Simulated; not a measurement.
# Si on the P site in AlP: how the atoms around it move

Si on the P site in AlP, a crystal with space group F4̄3m: charge state +1, in a supercell of 54 atoms. The atoms were relaxed with r²SCAN.

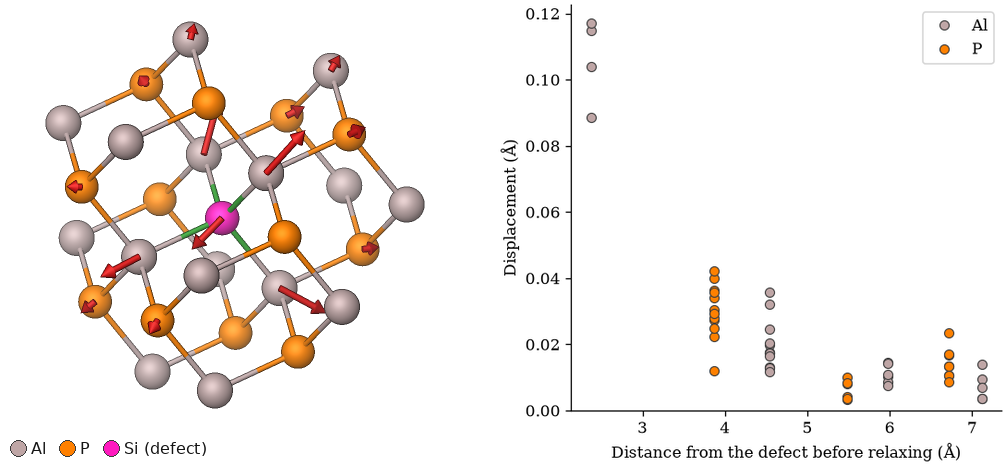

Left: the surroundings of the defect before relaxing, with arrows 13 times as long as the displacements. Right: how far each other atom moves.

The nearest neighbours of the Si atom are four Al. Their distance from it grows from 2.37 to 2.47 Å on average. They don't all do so alike: afterwards they lie between 2.39 and 2.54 Å away. The largest displacement of another atom is 0.12 Å; beyond 5.8 Å, half the shortest distance between a defect and its periodic image, no atom moves by more than 0.03 Å.

Measured cost: 5.7 min on 4 threads of Arm Neoverse V2, shared host (relaxation of atoms, r2SCAN, Al27SiP26, 54 atoms, charge +1, k-mesh 2×2×2, cutoff 500 eV).
